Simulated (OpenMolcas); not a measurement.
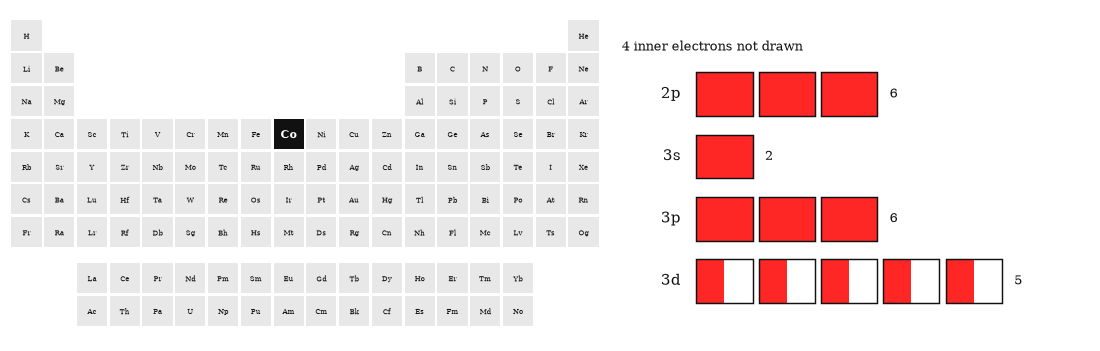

**Figure 1.** Left, the place of cobalt in the periodic table; right, the outer shells of the leading configuration of the lowest level: a box for each of the 2l + 1 orbitals, shaded by the share of the shell that is filled, with the electron count at the right.

Multiconfigurational calculation, with input and output: Co⁴⁺

- system: Co⁴⁺, among 6 point charges of −2.2 e at 2.17 Å, trigonal prism (D3h), axial distortion 0.89, whose field is part of the energies.
- method: state-averaged SS-CASPT2, IPEA shift 0.25, imaginary shift 0.1 hartree, closed shells 3s 3p correlated, active space 5 electrons in the shell 3d, basis ANO-RCC-VDZP, DKH2 scalar Hamiltonian, spin-orbit coupling by RASSI with atomic mean-field integrals (OpenMolcas)

**Key numbers**

- outcome: converged
- energy of the lowest spin-free term: −1401.16175 hartree
- energy of the lowest spin-orbit level: −1401.16201 hartree
- CASPT2 correlation energy: −0.2484 hartree
- largest spread among components of a term: 37.9 cm⁻¹
- lowest reference weight: 0.959
- hardware: 1 thread of Intel Xeon (Granite Rapids), 10 GiB of memory available, shared host
- wall time: 5.3 s

**Notes**

Caveats: point charges lack covalency, field too small at true ligand charges; small active space favours high spin, ground spin may be wrong.

**Input**
```
&GATEWAY
Coord
1

Co 0.0 0.0 0.0
Basis=ANO-RCC-VDZP
Group=NoSym
NoMove
AngMom=0.0 0.0 0.0
AMFI
XField
6 Angstrom 0
1.499187 0.000000 1.568865 -2.200000
-0.749594 1.298334 1.568865 -2.200000
-0.749594 -1.298334 1.568865 -2.200000
1.499187 0.000000 -1.568865 -2.200000
-0.749594 1.298334 -1.568865 -2.200000
-0.749594 -1.298334 -1.568865 -2.200000
&SEWARD
&RASSCF
FileOrb=start.orb
Symmetry=1
Spin=6
nActEl=5 0 0
Inactive=9
Ras2=5
CIRoot=1 1 1
SDav=1
CIMx=300
Iter=120 100
PrWF=0.3
OrbListing=Nothing
MaxOrb=0
>>> COPY $Project.JobIph JOB001
&RASSCF
FileOrb=start.orb
Symmetry=1
Spin=4
nActEl=5 0 0
Inactive=9
Ras2=5
CIRoot=24 24 1
SDav=24
CIMx=300
Iter=120 100
PrWF=0.3
OrbListing=Nothing
MaxOrb=0
>>> COPY $Project.JobIph JOB002
&RASSCF
FileOrb=start.orb
Symmetry=1
Spin=2
nActEl=5 0 0
Inactive=9
Ras2=5
CIRoot=75 75 1
SDav=75
CIMx=300
Iter=120 100
PrWF=0.3
OrbListing=Nothing
MaxOrb=0
>>> COPY $Project.JobIph JOB003
&RASSI
NrOfJobIphs=3 1 24 75
1
1 2 3 4 5 6 7 8 9 10 11 12 13 14 15 16 17 18 19 20 21 22 23 24
1 2 3 4 5 6 7 8 9 10 11 12 13 14 15 16 17 18 19 20 21 22 23 24 25 26 27
28 29 30 31 32 33 34 35 36 37 38 39 40 41 42 43 44 45 46 47 48 49 50 51
52 53 54 55 56 57 58 59 60 61 62 63 64 65 66 67 68 69 70 71 72 73 74 75
IphNames
JOB001
JOB002
JOB003
EJob
SpinOrbit
DIPRint=1.0
SOCoupling=1000.0
Subsets=2
Property=9
'ANGMOM' 1 'ANGMOM' 2 'ANGMOM' 3 'MLTPL  1' 1 'MLTPL  1' 2 'MLTPL  1' 3
'AMFI' 1 'AMFI' 2 'AMFI' 3
SOProperty=3
'ANGMOM' 1 'ANGMOM' 2 'ANGMOM' 3
>>> COPY JOB001 $Project.JobIph
&CASPT2
Multistate=1 1
Frozen=5
IPEA=0.25
Imaginary=0.1
MaxIter=60
WThr=0.0 0.3 0.05
PrWF=0.5
NoMix
>>> COPY JOB002 $Project.JobIph
&CASPT2
Multistate=24 1 2 3 4 5 6 7 8 9 10 11 12 13 14 15 16 17 18 19 20 21 22
23 24
NoMult
Frozen=5
IPEA=0.25
Imaginary=0.1
MaxIter=60
WThr=0.0 0.3 0.05
PrWF=0.5
NoMix
>>> COPY JOB003 $Project.JobIph
&CASPT2
Multistate=75 1 2 3 4 5 6 7 8 9 10 11 12 13 14 15 16 17 18 19 20 21 22
23 24 25 26 27 28 29 30 31 32 33 34 35 36 37 38 39 40 41 42 43 44 45 46
47 48 49 50 51 52 53 54 55 56 57 58 59 60 61 62 63 64 65 66 67 68 69 70
71 72 73 74 75
NoMult
Frozen=5
IPEA=0.25
Imaginary=0.1
MaxIter=60
WThr=0.0 0.3 0.05
PrWF=0.5
NoMix
```

The file start.orb holds starting orbitals from an earlier step. A driver script formed the levels outside the program, from RASSI's spin-orbit matrix and the CASPT2 energies (for multi-state variants, the effective Hamiltonian), averaged over the components of each term or state. The log and the time are those of the CASPT2 step.

Launched with:
```bash
OMP_NUM_THREADS=1 MOLCAS_MEM=1689 MOLCAS_PROJECT=a pymolcas a.inp > a.log  # once for each step of the input, in one work folder
```

**The program's output (extracts)**
```
--- CASPT2 ---
Orbital specifications:
      -----------------------

      Symmetry species                           1
                                                 a
      Frozen orbitals                            5
      Inactive orbitals                          4
      Active orbitals                            5
      Secondary orbitals                        20
      Deleted orbitals                           0
      Number of basis functions                 34
Type of calculation                        SS-CASPT2
      Fock operator                              state-specific
      IPEA shift                                 0.25
      Real shift                                 0.00
      Imaginary shift                            0.10
      The input orbitals will be transformed to quasi-canonical
Reference energy:       -1400.9133596483
      E2 (Non-variational):      -0.2483470686
      Shift correction:          -0.0000460552
      E2 (Variational):          -0.2483931238
      Total energy:           -1401.1617527722
      Residual norm:              0.0000003788
      Reference weight:           0.96894
      Contributions to the CASPT2 correlation energy
      Active & Virtual Only:         -0.0451653563
      One Inactive Excited:          -0.1311702637
      Two Inactive Excited:          -0.0720114486
::    CASPT2 Root  1     Total energy:  -1401.16175277
--- CASPT2 ---
Orbital specifications:
      -----------------------

      Symmetry species                           1
                                                 a
      Frozen orbitals                            5
      Inactive orbitals                          4
      Active orbitals                            5
      Secondary orbitals                        20
      Deleted orbitals                           0
      Number of basis functions                 34
Type of calculation                        SS-CASPT2
      Fock operator                              state-specific
      IPEA shift                                 0.25
      Real shift                                 0.00
      Imaginary shift                            0.10
      The input orbitals will be transformed to quasi-canonical
Reference energy:       -1400.7255839755
      E2 (Non-variational):      -0.2590344754
      Shift correction:          -0.0000527156
      E2 (Variational):          -0.2590871910
      Total energy:           -1400.9846711666
      Residual norm:              0.0000006050
      Reference weight:           0.96682
      Contributions to the CASPT2 correlation energy
      Active & Virtual Only:         -0.0481633144
      One Inactive Excited:          -0.1398096602
      Two Inactive Excited:          -0.0710615008
Reference energy:       -1400.7255824007
      E2 (Non-variational):      -0.2590341939
      Shift correction:          -0.0000527156
      E2 (Variational):          -0.2590869095
      Total energy:           -1400.9846693102
      Residual norm:              0.0000006049
      Reference weight:           0.96682
      Contributions to the CASPT2 correlation energy
      Active & Virtual Only:         -0.0481641893
      One Inactive Excited:          -0.1398084394
      Two Inactive Excited:          -0.0710615652
::    CASPT2 Root  1     Total energy:  -1400.98467117
::    CASPT2 Root  2     Total energy:  -1400.98466931
::    CASPT2 Root  3     Total energy:  -1400.98155059
::    CASPT2 Root  4     Total energy:  -1400.98157814
::    CASPT2 Root  5     Total energy:  -1400.98156671
::    CASPT2 Root  6     Total energy:  -1400.98149306
::    CASPT2 Root  7     Total energy:  -1400.98032681
::    CASPT2 Root  8     Total energy:  -1400.98032682
::    CASPT2 Root  9     Total energy:  -1400.97807557
::    CASPT2 Root 10     Total energy:  -1400.96856072
::    CASPT2 Root 11     Total energy:  -1400.96856070
::    CASPT2 Root 12     Total energy:  -1400.96409050
::    CASPT2 Root 13     Total energy:  -1400.94569627
::    CASPT2 Root 14     Total energy:  -1400.94578543
::    CASPT2 Root 15     Total energy:  -1400.94511930
::    CASPT2 Root 16     Total energy:  -1400.93687998
::    CASPT2 Root 17     Total energy:  -1400.93687998
::    CASPT2 Root 18     Total energy:  -1400.86293062
::    CASPT2 Root 19     Total energy:  -1400.85829410
::    CASPT2 Root 20     Total energy:  -1400.85830521
::    CASPT2 Root 21     Total energy:  -1400.85828123
::    CASPT2 Root 22     Total energy:  -1400.85828120
::    CASPT2 Root 23     Total energy:  -1400.85581104
::    CASPT2 Root 24     Total energy:  -1400.85574750
--- CASPT2 ---
Orbital specifications:
      -----------------------

      Symmetry species                           1
                                                 a
      Frozen orbitals                            5
      Inactive orbitals                          4
      Active orbitals                            5
      Secondary orbitals                        20
      Deleted orbitals                           0
      Number of basis functions                 34
Type of calculation                        SS-CASPT2
      Fock operator                              state-specific
      IPEA shift                                 0.25
      Real shift                                 0.00
      Imaginary shift                            0.10
      The input orbitals will be transformed to quasi-canonical
Reference energy:       -1400.6420991194
      E2 (Non-variational):      -0.2563688527
      Shift correction:          -0.0000514299
      E2 (Variational):          -0.2564202826
      Total energy:           -1400.8985194021
      Residual norm:              0.0000004333
      Reference weight:           0.96746
      Contributions to the CASPT2 correlation energy
      Active & Virtual Only:         -0.0452287146
      One Inactive Excited:          -0.1473302213
      Two Inactive Excited:          -0.0638099168
Reference energy:       -1400.6420991191
      E2 (Non-variational):      -0.2563239006
      Shift correction:          -0.0000513755
      E2 (Variational):          -0.2563752760
      Total energy:           -1400.8984743951
      Residual norm:              0.0000004292
      Reference weight:           0.96747
      Contributions to the CASPT2 correlation energy
      Active & Virtual Only:         -0.0452166576
      One Inactive Excited:          -0.1473008949
      Two Inactive Excited:          -0.0638063480
::    CASPT2 Root  1     Total energy:  -1400.89851940
::    CASPT2 Root  2     Total energy:  -1400.89847440
::    CASPT2 Root  3     Total energy:  -1400.89820885
::    CASPT2 Root  4     Total energy:  -1400.89820632
::    CASPT2 Root  5     Total energy:  -1400.89815186
::    CASPT2 Root  6     Total energy:  -1400.89815255
::    CASPT2 Root  7     Total energy:  -1400.89720978
::    CASPT2 Root  8     Total energy:  -1400.89701399
::    CASPT2 Root  9     Total energy:  -1400.89696321
::    CASPT2 Root 10     Total energy:  -1400.89615754
::    CASPT2 Root 11     Total energy:  -1400.89615754
::    CASPT2 Root 12     Total energy:  -1400.89708750
::    CASPT2 Root 13     Total energy:  -1400.89708750
::    CASPT2 Root 14     Total energy:  -1400.88606689
::    CASPT2 Root 15     Total energy:  -1400.88605360
::    CASPT2 Root 16     Total energy:  -1400.88069718
::    CASPT2 Root 17     Total energy:  -1400.88069713
::    CASPT2 Root 18     Total energy:  -1400.87480875
::    CASPT2 Root 19     Total energy:  -1400.87480428
::    CASPT2 Root 20     Total energy:  -1400.87935252
::    CASPT2 Root 21     Total energy:  -1400.87640577
::    CASPT2 Root 22     Total energy:  -1400.87529573
::    CASPT2 Root 23     Total energy:  -1400.87529571
::    CASPT2 Root 24     Total energy:  -1400.86396474
::    CASPT2 Root 25     Total energy:  -1400.86413748
::    CASPT2 Root 26     Total energy:  -1400.85759796
::    CASPT2 Root 27     Total energy:  -1400.85761687
::    CASPT2 Root 28     Total energy:  -1400.85583646
::    CASPT2 Root 29     Total energy:  -1400.85583533
::    CASPT2 Root 30     Total energy:  -1400.85399865
```

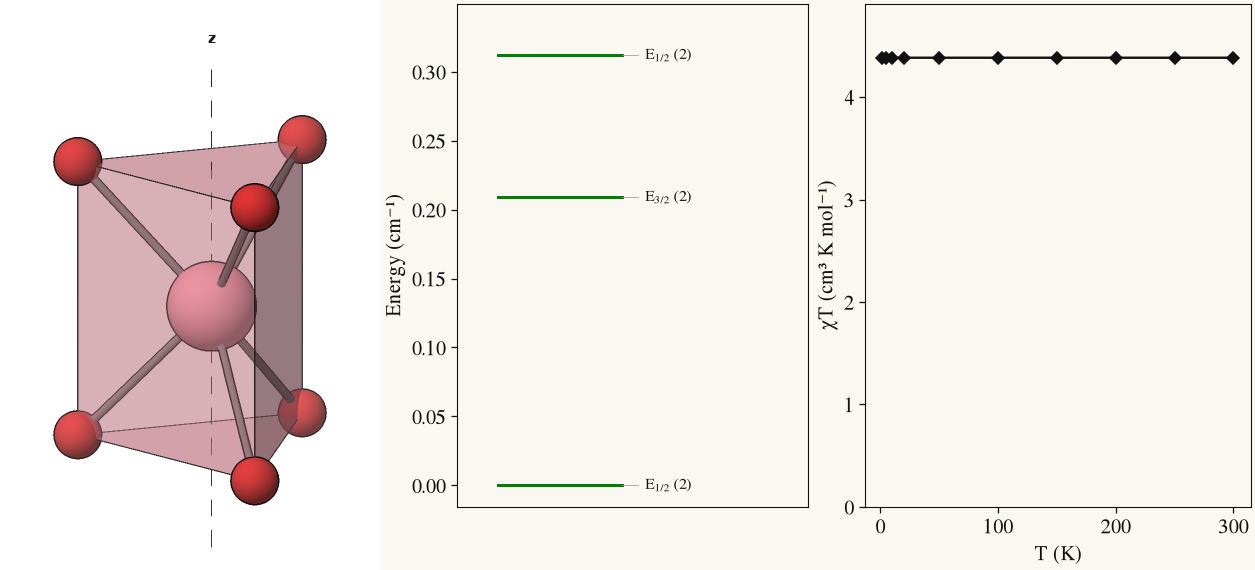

**Figure 2.** Co⁴⁺ (3d⁵) among 6 point charges of −2.2 e at 2.17 Å, arranged as: trigonal prism (D3h), axial distortion 0.89, with its levels and susceptibility. Labels give the representation in O, Td, D4 or D3 as the site allows (double group for half-integer spin) where it could be assigned and, in brackets, the degeneracy; spin-free states, where drawn, share the zero of the spin-orbit levels. Powder susceptibility by Van Vleck's formula. The ground level is E₁/₂, a Kramers doublet, 100 % from states of spin multiplicity 6. Its principal g values are 0.00, 0.00 and 10.01, easy-axis. The next level lies at 0.21 cm⁻¹ (E₃/₂). χT is 4.38 cm³ K mol⁻¹ at 2 K and 4.38 at 300 K, an effective moment of 5.92 μB.
